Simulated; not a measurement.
# Y2AlN3: what a guessed cell relaxes into

Where does this trial cell of Y2AlN3 go when cell and atoms are let free?

Method: DFT PBE, scalar-relativistic, plane waves, PAW.

## Step 1: Starting point

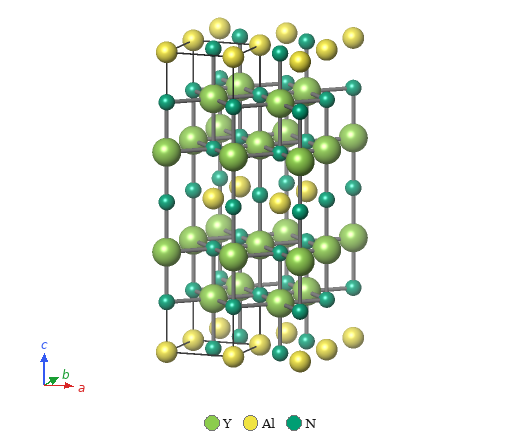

The starting structure, seen slightly off an axis (yttrium green, aluminium yellow, nitrogen teal). 2×2×1 cells are drawn. Atoms on the faces are drawn again on the opposite ones. The cell drawn here is the conventional one.

As a file:

```cif
data_structure
_symmetry_space_group_name_H-M 'I4/mmm'
_symmetry_Int_Tables_number 139
_cell_length_a 3.5384
_cell_length_b 3.5384
_cell_length_c 15.0120
_cell_angle_alpha 90.000
_cell_angle_beta 90.000
_cell_angle_gamma 90.000
_cell_volume 187.95
loop_
_atom_site_label
_atom_site_type_symbol
_atom_site_symmetry_multiplicity
_atom_site_Wyckoff_symbol
_atom_site_fract_x
_atom_site_fract_y
_atom_site_fract_z
_atom_site_occupancy
Y1 Y 4 e 0.50000 0.50000 0.16667 1
Al1 Al 2 a 0.00000 0.00000 0.00000 1
N1 N 4 e 0.50000 0.50000 0.33333 1
N2 N 2 b 0.50000 0.50000 0.00000 1
```

The start is an ordering of an alloy on its end members' structure types: elements ordered on the sites of the YN type, Al/Y on Y (I4/mmm, No. 139).

## Step 2: The guess as it stands, on a coarse mesh

input.yaml reads:

```yaml
crystal:
  lattice:
    - [-1.76917992, 1.76917992, 7.5059947]
    - [1.76917992, -1.76917992, 7.5059947]
    - [1.76917992, 1.76917992, -7.5059947]
  atoms:
    - { symbol: "Y", position: [0.66666667, 0.66666667, 0.0] }
    - { symbol: "Y", position: [0.33333333, 0.33333333, 0.0] }
    - { symbol: Al, position: [0.0, 0.0, 0.0] }
    - { symbol: "N", position: [0.83333333, 0.83333333, 0.0] }
    - { symbol: "N", position: [0.5, 0.5, 0.0] }
    - { symbol: "N", position: [0.16666667, 0.16666667, 0.0] }
basis:
  ecutwfc: 420
kpoints:
  mp_grid: { grid: [6, 6, 6] }
hamiltonian:
  xc: pbe
scf:
  occupations: { method: gaussian, width: 0.1 }
  lower_state_search: "off"
output:
  forces: true
  stress: true
  eigenvalues: true
```

The run is started by

```sh
$ dft run input.yaml --threads 1 --pin off --max-ram 2560MiB --backend cpu --events-out ev --progress --plain --runs-dir out
```

The log of the run (excerpt; [...] marks lines left out):

```text
Warning: RAYON_NUM_THREADS=1 ignored (pool sized by the plan → 1); use --threads N
[...]
Pseudopotentials: kind: paw
Pseudopotential: Y, paw, valence charge 11, recommended cutoff 420 eV (normal), Y.paw
Pseudopotential: Al, paw, valence charge 3, recommended cutoff 420 eV (normal), Al.paw
Pseudopotential: N, paw, valence charge 5, recommended cutoff 420 eV (normal), N.paw
Functional definition: PBE
[...]
Crystal: 6 atoms, lattice volume = 93.975 Å³
Basis set: ecut = 420 eV, 1857 PW (Γ), FFT grids on a1+a3, a2+a3, a3, exchange–correlation on 48×48×108 points (8 copies of the dense FFT grid, shifted against one another)
Bands: 26, of which v1, the nominal top of the filled ones, is band 20 counted from 1 (19 counted from 0)
[...]
Free energy (F): -9392.896991 eV
[...]
E sigma→0 (E₀):  -9392.896985 eV
Entropy (-TS):   -0.000014 eV (-0.002 meV/atom)
Fermi energy:    9.071188 eV
[...]
--- Forces (eV/Å), atoms counted from 1 ---
  atom   1  Y     -0.00000000    -0.00000000    -1.10357366
  atom   2  Y      0.00000000     0.00000000     1.10357366
  atom   3  Al    -0.00000000     0.00000000    -0.00000000
  atom   4  N     -0.00000000     0.00000000     0.28569477
  atom   5  N     -0.00000000    -0.00000000    -0.00000000
  atom   6  N      0.00000000     0.00000000    -0.28569477
[...]
--- Stress (GPa, compression-positive) ---
      -18.951512       0.000000       0.000000
        0.000000     -18.951512      -0.000000
        0.000000       0.000000     -21.737889
  P = ⅓ Tr σ = -19.8803 GPa (-198.803 kbar)
--- Band table (eV; the first three rows and the last of 30) ---
[... band rows left out ...]
[...]
```

Wall time 1.8 s (1 thread of Intel Xeon 6975P-C (Granite Rapids), shared host); peak memory 0.39 GiB.

From the probe: pressure -19.9 GPa, largest force 1.10 eV/Å, gap on this mesh 0.40 eV. A cheap, loose relaxation comes first.

## Step 3: A loose first relaxation

Edit input.yaml of step 2 so:

```diff
@@ -25 +25,6 @@
   eigenvalues: true
+relax:
+  adjacent_minimum: "off"
+  f_tol: 0.04
+  max_steps: 70
+  cell: { stress_tol: 0.4 }
```

The run is started by

```sh
$ dft run input.yaml --threads 1 --pin off --max-ram 2560MiB --backend cpu --events-out ev --progress --plain --runs-dir out
```

The log of the run:

```text
Warning: RAYON_NUM_THREADS=1 ignored (pool sized by the plan → 1); use --threads N
basis.fft_grid_basis auto: the FFT boxes are laid along the combinations [[1, 0, 1], [0, 1, 1], [0, 0, 1]] of the cell's own vectors, 3.538, 3.538 and 7.912 Å long. The dense box has 24×24×54 points. Along the cell's own vectors, as sized, it would have 54×54×54, 5.06 times as many. Of the 16 symmetry operations that the crystal satisfies within crystal.symmetry.tolerance (time reversal apart; of a slab, those that keep its plane) the dense box along the cell's own vectors carries 16, and the one as laid loses 12 of those. basis.fft_grid_basis: typed keeps the cell's own vectors: state it where this run's energies or levels are differenced outside the engine with another run's, or held beside a run that keeps those vectors.
Engine: dft, x86_64-unknown-linux-gnu
Pseudopotentials: kind: paw
Pseudopotential: Y, paw, valence charge 11, recommended cutoff 420 eV (normal), Y.paw
Pseudopotential: Al, paw, valence charge 3, recommended cutoff 420 eV (normal), Al.paw
Pseudopotential: N, paw, valence charge 5, recommended cutoff 420 eV (normal), N.paw
Functional definition: PBE
  parameter kappa = 0.804
  parameter beta = 0.06672455060314922
  exchange = pbe_x(kappa = kappa, mu = beta*pi^2/3)
  correlation = pbe_c(beta = beta)
Crystal: 6 atoms, lattice volume = 93.975 Å³
Basis set: ecut = 420 eV, 1857 PW (Γ), FFT grids on a1+a3, a2+a3, a3, exchange–correlation on 48×48×108 points (8 copies of the dense FFT grid, shifted against one another)
Bands: 26, of which v1, the nominal top of the filled ones, is band 20 counted from 1 (19 counted from 0)
Symmetry: 16 space group operations
Space group: I4/mmm (ITA 139), of the structure as read, at distance tolerance 4.5e-5 Å
k-points: 30 of 216
Non-local potential: Y, projectors of the file, l = 0: 3, l = 1: 2, l = 2: 2, l = 3: 1
Non-local potential: Al, projectors of the file, l = 0: 2, l = 1: 2, l = 2: 1
Non-local potential: N, projectors of the file, l = 0: 2, l = 1: 2, l = 2: 1
PAW form: soft (Blöchl's): semilocal exchange-correlation on the pseudo side does not see the compensation charge
PAW one-centre angular grid: Y, 590 points (default); XC on 64 Gauss nodes
PAW one-centre angular grid: Al, 110 points (default); XC on 64 Gauss nodes
PAW one-centre angular grid: N, 110 points (default); XC on 64 Gauss nodes
Initial density: superposition of atomic densities (neutral atoms: chi_scale 0, normalization atom), corrected by the library's trained network
Initial wavefunctions: pseudopotential atomic-orbital guess
Functional: x = pbe(κ = 0.804, μ = 0.2195149727645171), c = pbe(β = 0.06672455060314922)
SCF iter   1: F=—  HF=-9392.898629 eV  |F-HF|=—  |Δ(HF+E_count)|=         —  Δρ=1.66e-3  dr2=2.30e-3  ethr=1.77e-3  ⟨swp⟩=5.0  Hψ=3291  notcnv=0
preconditioner: auto → Resta (q_TF=auto, 2.366 Å⁻¹)  ε∞=3.7  [insulator: Δε(μ)=0.395 eV  Ē_g=13.940 eV  σ=0.100 eV  W_gap=0.99  n_scr=20 (ndim 8)  ℏωp=23.0 eV  f_vac=0.000  D(μ)=0.00/eV (n_scr^D=0)  ε∞_Penn≈3.7]
SCF iter   2: F=—  HF=-9392.896804 eV  |F-HF|=—  |Δ(HF+E_count)|=   1.83e-3  Δρ=7.79e-4  dr2=5.46e-4  ethr=5.76e-6  ⟨swp⟩=2.3  Hψ=1565  notcnv=0
SCF iter   3: F=—  HF=-9392.896948 eV  |F-HF|=—  |Δ(HF+E_count)|=   1.45e-4  Δρ=2.26e-4  dr2=6.07e-5  ethr=1.37e-6  ⟨swp⟩=2.3  Hψ=1061  notcnv=0
SCF iter   4: F=—  HF=-9392.896990 eV  |F-HF|=—  |Δ(HF+E_count)|=   4.22e-5  Δρ=5.40e-5  dr2=2.94e-6  ethr=1.52e-7  ⟨swp⟩=2.1  Hψ=997  notcnv=0
SCF iter   5: F=—  HF=-9392.896991 eV  |F-HF|=—  |Δ(HF+E_count)|=   1.00e-6  Δρ=1.34e-5  dr2=1.61e-7  ethr=7.35e-9  ⟨swp⟩=2.1  Hψ=1060  notcnv=0
SCF iter   6: F=-9392.896991 eV  HF=-9392.896991 eV  |F-HF|=1.50e-9  |Δ(HF+E_count)|=   4.40e-8  Δρ=3.20e-6  dr2=9.35e-9  ethr=2.50e-10  ⟨swp⟩=8.2  Hψ=3093  notcnv=0
SCF 1 converged in 6 iterations: F = -9392.896991 eV  dr2 = 9.35e-9
relax step   1: F+E_penalty+E_count = -9392.89699144 eV  Δ(F+E_penalty+E_count) = +0.000e0 eV  max|allowed force component| = 1.104e0 eV/Å  Δτ_max = 0.0000 Å  P = -19.880 GPa  Ω = 93.975 Å³  (6 SCF iters, dr2 threshold 1.00e-7 eV, accepted)
Crystal: 6 atoms, lattice volume = 81.957 Å³
Basis set: ecut = 420 eV, 1615 PW (Γ), FFT grids on a1+a3, a2+a3, a3, exchange–correlation on 48×48×108 points (8 copies of the dense FFT grid, shifted against one another)
Initial density: handed on by an earlier stage of this run
Initial wavefunctions: those handed on with the density
iter 1 solved again at ethr=9.04e-4 eV; its pass at ethr=3.10e-3 eV (dr2=3.61e-1 eV) is discarded
SCF iter   1: F=—  HF=-9394.170630 eV  |F-HF|=—  |Δ(HF+E_count)|=         —  Δρ=1.82e-2  dr2=3.63e-1  ethr=9.04e-4  ⟨swp⟩=1.0  Hψ=4462  notcnv=0
preconditioner: auto → Resta (q_TF=auto, 2.421 Å⁻¹)  ε∞=3.9  [insulator: Δε(μ)=0.853 eV  Ē_g=14.525 eV  σ=0.100 eV  W_gap=1.00  n_scr=20 (ndim 8)  ℏωp=24.6 eV  f_vac=0.000  D(μ)=0.00/eV (n_scr^D=0)  ε∞_Penn≈3.9]
SCF iter   2: F=—  HF=-9394.089270 eV  |F-HF|=—  |Δ(HF+E_count)|=   8.14e-2  Δρ=6.93e-3  dr2=6.74e-2  ethr=9.04e-4  ⟨swp⟩=2.1  Hψ=1197  notcnv=0
SCF iter   3: F=—  HF=-9394.069964 eV  |F-HF|=—  |Δ(HF+E_count)|=   1.93e-2  Δρ=1.92e-3  dr2=4.90e-3  ethr=1.68e-4  ⟨swp⟩=2.1  Hψ=1008  notcnv=0
SCF iter   4: F=—  HF=-9394.068795 eV  |F-HF|=—  |Δ(HF+E_count)|=   1.17e-3  Δρ=3.00e-4  dr2=5.27e-5  ethr=1.23e-5  ⟨swp⟩=2.3  Hψ=1329  notcnv=0
SCF iter   5: F=—  HF=-9394.068863 eV  |F-HF|=—  |Δ(HF+E_count)|=   6.83e-5  Δρ=6.32e-5  dr2=2.78e-6  ethr=1.32e-7  ⟨swp⟩=2.5  Hψ=1242  notcnv=0
SCF iter   6: F=-9394.068863 eV  HF=-9394.068863 eV  |F-HF|=3.33e-8  |Δ(HF+E_count)|=   4.64e-7  Δρ=1.70e-5  dr2=2.01e-7  ethr=1.50e-9  ⟨swp⟩=8.5  Hψ=3442  notcnv=0
the search or the solves at the SCF's close seem to have found levels that the self-consistency loop had missed (the run counts 1). By its estimate they hold under 1e-12 electrons; where the run keeps them, the occupations were computed again with them
SCF 2 converged in 6 iterations: F = -9394.068863 eV  dr2 = 2.01e-7
relax step   2: F+E_penalty+E_count = -9394.06886332 eV  Δ(F+E_penalty+E_count) = -1.172e0 eV  max|allowed force component| = 1.123e0 eV/Å  Δτ_max = 0.0836 Å  P = -5.369 GPa  Ω = 81.957 Å³  energy of the carried Pulay correction = +2.282e-2 eV  (6 SCF iters, dr2 threshold 6.00e-7 eV, accepted)
Crystal: 6 atoms, lattice volume = 75.764 Å³
Basis set: ecut = 420 eV, 1483 PW (Γ), FFT grids on a1+a3, a2+a3, a3, exchange–correlation on 48×48×108 points (8 copies of the dense FFT grid, shifted against one another)
iter 1 solved again at ethr=7.55e-4 eV; its pass at ethr=3.10e-3 eV (dr2=3.02e-1 eV) is discarded
SCF iter   1: F=—  HF=-9394.337410 eV  |F-HF|=—  |Δ(HF+E_count)|=         —  Δρ=2.05e-2  dr2=3.04e-1  ethr=7.55e-4  ⟨swp⟩=1.0  Hψ=4679  notcnv=0
preconditioner: auto → Resta (q_TF=auto, 2.453 Å⁻¹)  ε∞=4.0  [insulator: Δε(μ)=0.391 eV  Ē_g=14.845 eV  σ=0.100 eV  W_gap=0.99  n_scr=20 (ndim 8)  ℏωp=25.6 eV  f_vac=0.000  D(μ)=0.00/eV (n_scr^D=0)  ε∞_Penn≈4.0]
SCF iter   2: F=—  HF=-9394.277012 eV  |F-HF|=—  |Δ(HF+E_count)|=   6.04e-2  Δρ=8.26e-3  dr2=3.35e-2  ethr=7.55e-4  ⟨swp⟩=2.0  Hψ=1295  notcnv=0
SCF iter   3: F=—  HF=-9394.273113 eV  |F-HF|=—  |Δ(HF+E_count)|=   3.90e-3  Δρ=4.23e-3  dr2=9.46e-3  ethr=8.38e-5  ⟨swp⟩=2.3  Hψ=1100  notcnv=0  defer=1
SCF iter   4: F=—  HF=-9394.272713 eV  |F-HF|=—  |Δ(HF+E_count)|=   4.00e-4  Δρ=2.13e-3  dr2=2.60e-3  ethr=2.36e-5  ⟨swp⟩=1.3  Hψ=817  notcnv=0  defer=1
SCF iter   5: F=—  HF=-9394.272378 eV  |F-HF|=—  |Δ(HF+E_count)|=   3.35e-4  Δρ=5.07e-4  dr2=2.21e-4  ethr=6.49e-6  ⟨swp⟩=2.0  Hψ=1090  notcnv=0  defer=1
SCF iter   6: F=—  HF=-9394.272287 eV  |F-HF|=—  |Δ(HF+E_count)|=   9.10e-5  Δρ=1.06e-4  dr2=7.44e-6  ethr=5.53e-7  ⟨swp⟩=2.6  Hψ=1231  notcnv=0  defer=1
SCF iter   7: F=-9394.272290 eV  HF=-9394.272290 eV  |F-HF|=9.21e-8  |Δ(HF+E_count)|=   2.79e-6  Δρ=1.89e-5  dr2=2.34e-7  ethr=1.50e-9  ⟨swp⟩=5.8  Hψ=3734  notcnv=0
the search or the solves at the SCF's close seem to have found levels that the self-consistency loop had missed (the run counts 1). By its estimate they hold under 1e-12 electrons; where the run keeps them, the occupations were computed again with them
SCF 3 converged in 7 iterations: F = -9394.272290 eV  dr2 = 2.34e-7
relax step   3: F+E_penalty+E_count = -9394.27228996 eV  Δ(F+E_penalty+E_count) = -2.034e-1 eV  max|allowed force component| = 1.223e0 eV/Å  Δτ_max = 0.1947 Å  P = +6.197 GPa  Ω = 75.764 Å³  energy of the carried Pulay correction = +3.585e-2 eV  (7 SCF iters, dr2 threshold 6.00e-7 eV, accepted)
[... 12 lines left out ...]
relax step   4: F+E_penalty+E_count = -9394.39283317 eV  Δ(F+E_penalty+E_count) = -1.205e-1 eV  max|allowed force component| = 2.291e-1 eV/Å  Δτ_max = 0.0688 Å  P = +2.203 GPa  Ω = 78.037 Å³  energy of the carried Pulay correction = +3.095e-2 eV  (7 SCF iters, dr2 threshold 6.00e-7 eV, accepted)
[... 11 lines left out ...]
relax step   5: F+E_penalty+E_count = -9394.40738835 eV  Δ(F+E_penalty+E_count) = -1.456e-2 eV  max|allowed force component| = 5.273e-2 eV/Å  Δτ_max = 0.0293 Å  P = +0.153 GPa  Ω = 79.084 Å³  energy of the carried Pulay correction = +2.875e-2 eV  (6 SCF iters, dr2 threshold 6.00e-7 eV, accepted)
[... 11 lines left out ...]
relax step   6: F+E_penalty+E_count = -9394.40832076 eV  Δ(F+E_penalty+E_count) = -9.324e-4 eV  max|allowed force component| = 3.231e-2 eV/Å  Δτ_max = 0.0135 Å  P = +0.233 GPa  Ω = 79.190 Å³  energy of the carried Pulay correction = +2.852e-2 eV  (6 SCF iters, dr2 threshold 6.00e-7 eV, accepted)
Basis set: ecut = 420 eV, 1567 PW (Γ), FFT grids on a1+a3, a2+a3, a3, exchange–correlation on 48×48×100 points (8 copies of the dense FFT grid, shifted against one another)
Initial wavefunctions: pseudopotential atomic-orbital guess (no wavefunctions were taken with the density)
iter 1 solved again at ethr=1.37e-7 eV; its pass at ethr=3.10e-3 eV (dr2=5.49e-5 eV) is discarded
SCF iter   1: F=—  HF=-9394.395592 eV  |F-HF|=—  |Δ(HF+E_count)|=         —  Δρ=4.67e-4  dr2=2.35e-5  ethr=1.37e-7  ⟨swp⟩=2.9  Hψ=5476  notcnv=0
preconditioner: auto → Resta (q_TF=auto, 2.435 Å⁻¹)  ε∞=3.9  [insulator: Δε(μ)=0.542 eV  Ē_g=14.657 eV  σ=0.100 eV  W_gap=1.00  n_scr=20 (ndim 8)  ℏωp=25.0 eV  f_vac=0.000  D(μ)=0.00/eV (n_scr^D=0)  ε∞_Penn≈3.9]
SCF iter   2: F=—  HF=-9394.395714 eV  |F-HF|=—  |Δ(HF+E_count)|=   1.22e-4  Δρ=2.37e-4  dr2=7.19e-6  ethr=5.87e-8  ⟨swp⟩=2.0  Hψ=1140  notcnv=0
SCF iter   3: F=—  HF=-9394.395736 eV  |F-HF|=—  |Δ(HF+E_count)|=   2.14e-5  Δρ=9.07e-5  dr2=8.39e-7  ethr=1.80e-8  ⟨swp⟩=2.0  Hψ=1051  notcnv=0
SCF iter   4: F=—  HF=-9394.395738 eV  |F-HF|=—  |Δ(HF+E_count)|=   2.10e-6  Δρ=6.52e-6  dr2=2.41e-8  ethr=2.10e-9  ⟨swp⟩=2.0  Hψ=1140  notcnv=0
SCF iter   5: F=—  HF=-9394.395738 eV  |F-HF|=—  |Δ(HF+E_count)|=   3.45e-9  Δρ=2.98e-6  dr2=4.92e-9  ethr=9.60e-12  ⟨swp⟩=5.3  Hψ=2741  notcnv=0
SCF iter   6: F=-9394.395738 eV  HF=-9394.395738 eV  |F-HF|=5.09e-11  |Δ(HF+E_count)|=  9.95e-10  Δρ=1.03e-6  dr2=4.41e-10  ethr=9.60e-12  ⟨swp⟩=4.0  Hψ=2290  notcnv=0
SCF 7 converged in 6 iterations: F = -9394.395738 eV  dr2 = 4.41e-10
relax step   7: F+E_penalty+E_count = -9394.39573766 eV  Δ(F+E_penalty+E_count) = +1.258e-2 eV  max|allowed force component| = 3.278e-2 eV/Å  Δτ_max = 0.0000 Å  P = -0.061 GPa  Ω = 79.190 Å³  stress off target by 7.17e-2 GPa  SCF on the basis re-selected at this cell (its energy is not comparable with the rows above)  (6 SCF iters)
basis re-selected at this cell: Δ(F+E_penalty+E_count) = +1.258e-2 eV, ΔP = -0.293 GPa vs the last step (what re-selecting the basis moved, of the pressure what is left beyond the Pulay correction that the steps carried, after the strain that the cell walked since its last selection, with what the two solves' SCF thresholds leave and, on support functions, any second-order correction that the steps lacked; it is no measure of the basis error at this ecutwfc). The dense FFT grid was sized anew with the basis: this SCF ran on 24×24×50 points, the steps before it on 24×24×54, so part of this shift can come from that change (see relax.cell in the input reference). This SCF's stress stands 7.17e-2 GPa from its target on what of the cell is left free (relax.cell.stress_tol is 4.00e-1 GPa) and its largest allowed force component is 3.28e-2 eV/Å (relax.f_tol is 4.00e-2 eV/Å): within both
SCF converged after 6 iterations
Free energy (F): -9394.395738 eV
Harris-Foulkes:  -9394.395738 eV  (|F-HF|=5.09e-11)
Internal energy: -9394.395737 eV  (E = F + TS)
E sigma→0 (E₀):  -9394.395737 eV
Entropy (-TS):   -0.000001 eV (-0.000 meV/atom)
Fermi energy:    11.389896 eV
--- Per-component energies (eV) ---
  E_band       = -83.776490
  E_kinetic    = 1032.112274
  E_local      = -1566.340168  (includes V_loc(G=0)·N_el)
  E_nonlocal   = 243.793044
  E_hartree    = 518.376903
  E_xc         = -572.585689
  E_vxc        = -664.260018  (∫ρ·V_xc dr)
  E_paw        = -6498.318861  (= ΣΔE_a)
  E_vpaw       = -165.835504  (= ΣTr[D̂ρ^β])
  E_aug_tail   = 0.000284  (compensation charges beyond the density's cutoff)
  E_ewald      = -2551.433524
  E_smearing   = -0.000001  (= −TS)
  E_closure    = 0.000000  (closes the sum)
  Σ components = -9394.395738   (vs F -9394.395738, Δ=0.00e0)
--- Forces (eV/Å), atoms counted from 1 ---
  atom   1  Y      0.00000000    -0.00000000     0.03278171
  atom   2  Y     -0.00000000     0.00000000    -0.03278171
  atom   3  Al    -0.00000000     0.00000000     0.00000000
  atom   4  N     -0.00000000    -0.00000000    -0.02055324
  atom   5  N     -0.00000000    -0.00000000     0.00000000
  atom   6  N      0.00000000    -0.00000000     0.02055324
  max |Σ_I F_I| component: 3.90e-18 eV/Å
--- Stress (GPa, compression-positive) ---
       -0.071690      -0.000000       0.000000
       -0.000000      -0.071690      -0.000000
        0.000000       0.000000      -0.038343
  P = ⅓ Tr σ = -0.0606 GPa (-0.606 kbar)
--- Band table (eV; the first three rows and the last of 30) ---
  k-point 0: bands = ["-29.5286", "-29.4548", "-10.1511", "-9.5874", "-9.4462", "-9.4462", "-9.3120", "-9.3120", "-2.6368", "-1.7848", "-0.9645", "7.3128", "7.5934", "9.2563", "9.2563", "10.6750", "10.6750", "10.9348", "11.1138", "11.1138", "11.8241", "12.7760", "13.2625", "15.0729", "15.0729", "16.8289"]
  k-point 1: bands = ["-29.4937", "-29.4376", "-10.0840", "-9.7617", "-9.5915", "-9.5656", "-9.4524", "-9.4334", "-2.1059", "-1.3278", "-0.7593", "6.4589", "7.6432", "8.3495", "8.8229", "9.0306", "9.8724", "9.9998", "10.6372", "10.7188", "13.6215", "14.3525", "14.4890", "14.7095", "16.2896", "16.8665"]
  k-point 2: bands = ["-29.4246", "-29.4044", "-10.0269", "-9.8719", "-9.8674", "-9.7799", "-9.6700", "-9.5359", "-1.5987", "-1.2893", "-0.7061", "6.1181", "7.2323", "7.9364", "8.3541", "8.9976", "9.6823", "9.7595", "10.3261", "10.5827", "12.5325", "13.6146", "16.3973", "16.4733", "17.3122", "17.8098"]
  k-point 29: bands = ["-29.5265", "-29.4570", "-9.9804", "-9.7850", "-9.4510", "-9.4510", "-9.3069", "-9.3069", "-2.1545", "-1.9981", "-1.3041", "8.0250", "8.0706", "9.1563", "9.3138", "9.3138", "10.6845", "10.6845", "10.8643", "10.8643", "11.6571", "13.1040", "13.9057", "16.1703", "16.1703", "16.2626"]
--- Relaxed structure (6 steps of the walk, 6 accepted, 1 SCFs on fresh bases) ---
  F+E_penalty+E_count = -9394.39573766 eV   max|allowed force component| = 3.278e-2 eV/Å   (the final SCF, on the basis selected at the relaxed cell)
  cell:  # Å, volume = 79.1903 Å³
    - [-1.6954313369196898, 1.6954313369196898, 6.887342211169685]
    - [1.6954313369196898, -1.6954313369196898, 6.887342211169685]
    - [1.6954313369196898, 1.6954313369196898, -6.887342211169685]
  atoms:
    - { symbol: Y, position: [0.6579164915061991, 0.6579164915061991, 6.128909666635968e-35] }
    - { symbol: Y, position: [0.34208350849380087, 0.34208350849380087, 5.95890323073572e-35] }
    - { symbol: Al, position: [1.925931144938509e-19, 1.9259311449385087e-19, 1.693850861531531e-35] }
    - { symbol: N, position: [0.8493663582688816, 0.8493663582688816, 1.4536330535434953e-34] }
    - { symbol: N, position: [0.5000000000000001, 0.5000000000000001, 2.118225557099275e-34] }
    - { symbol: N, position: [0.15063364173111848, 0.15063364173111848, 3.155067803354666e-36] }
```

Wall time 15 s (1 thread of Intel Xeon 6975P-C (Granite Rapids), shared host); peak memory 0.41 GiB.

Step by step:

```csv
step,E - E(step 1) (eV/cell),largest force component (eV/Å),pressure (GPa),volume (Å³)
1,0.0000,1.1036,-19.88,93.97
2,-1.1719,1.1233,-5.37,81.96
3,-1.3753,1.2234,6.20,75.76
4,-1.4958,0.2291,2.20,78.04
5,-1.5104,0.0527,0.15,79.08
6,-1.5113,0.0323,0.23,79.19
7,-1.4987,0.0328,-0.06,79.19
```

Step 1 is the start. Step 7 repeats the geometry before it on a plane-wave basis chosen anew for that cell, so its energy need not be comparable with the rows above.

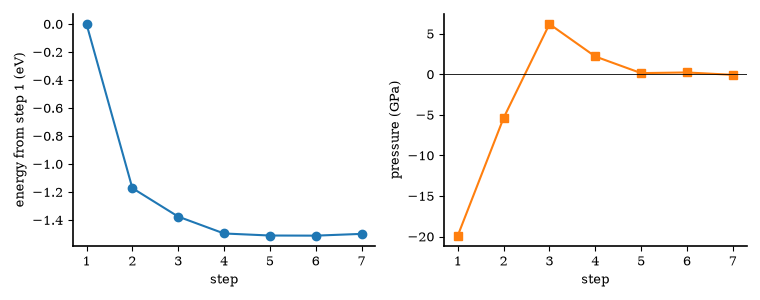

Energy and pressure along the relaxation.

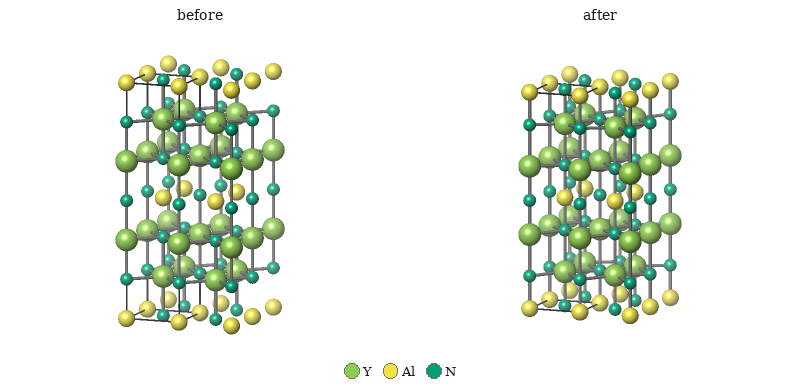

The structure before (left) and after (right) the relaxation, drawn at the same scale.

Lengths and angles in the start's conventional setting:

|  | before | after | change |
| --- | --- | --- | --- |
| a (Å) | 3.538 | 3.391 | -4.2 % |
| b (Å) | 3.538 | 3.391 | -4.2 % |
| c (Å) | 15.012 | 13.775 | -8.2 % |
| volume (Å³/atom) | 15.66 | 13.20 | -15.7 % |
| shortest distance (Å) | 2.502 | 2.075 | -17.1 % |
| space group (0.01 Å) | I4/mmm | I4/mmm | same |

The run keeps the 16 symmetry operations of the start, so it could not have lowered the symmetry.

[end of part 1 of 2]
